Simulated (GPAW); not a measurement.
# X-ray absorption near the K edge of Mg in polarised light

Mg in the tetragonal space group I4/mmm, with a = 3.672 Å and c = 3.359 Å. The absorbing Mg atom has 14 Mg at 3.09 to 3.67 Å as nearest neighbours. GPAW gave the spectrum, with LDA and dipole transitions into the empty bands. One of the 8 atoms of the repeated cell carries a core hole, and the excited electron sits in the lowest empty state. The lines are broadened by a Gaussian of 0.9 eV full width that widens to 3.5 eV at 25 eV.

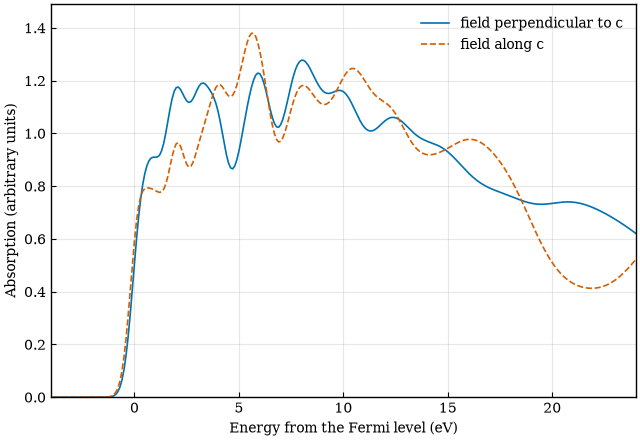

The highest maximum belongs to the field along c, at 5.7 eV; the curve for the field perpendicular to c peaks at 8.0 eV with 93 % of that height. At a K edge the field picks out the empty p states that point along it, so the difference shows how these are oriented. The holes repeat every 6.2 Å, close enough that they may still act on each other. At the upper end the intensity may be too low, as the partial waves used there are incomplete. Mg normally takes another structure (P6₃/mmc).

The underlying crystal structure is not the ambient form of Mg, or its cell was measured under non-ambient conditions.

Unless a measurement is named, the values are calculated.

Run times and hardware (GPAW, LDA, Mg, cutoff 430 eV), all on 4 MPI ranks of Intel Xeon Platinum 8488C (Sapphire Rapids), shared host:

| run | atoms | k-mesh | spectrum's k-mesh | empty bands | core hole | wall time |
| --- | --- | --- | --- | --- | --- | --- |
| SCF | 1 | 10×10×10 | – | – | – | 3.9 s |
| core-level spectrum | 8 | 5×5×5 | 6×6×6 | 111 | XCH | 62 s |
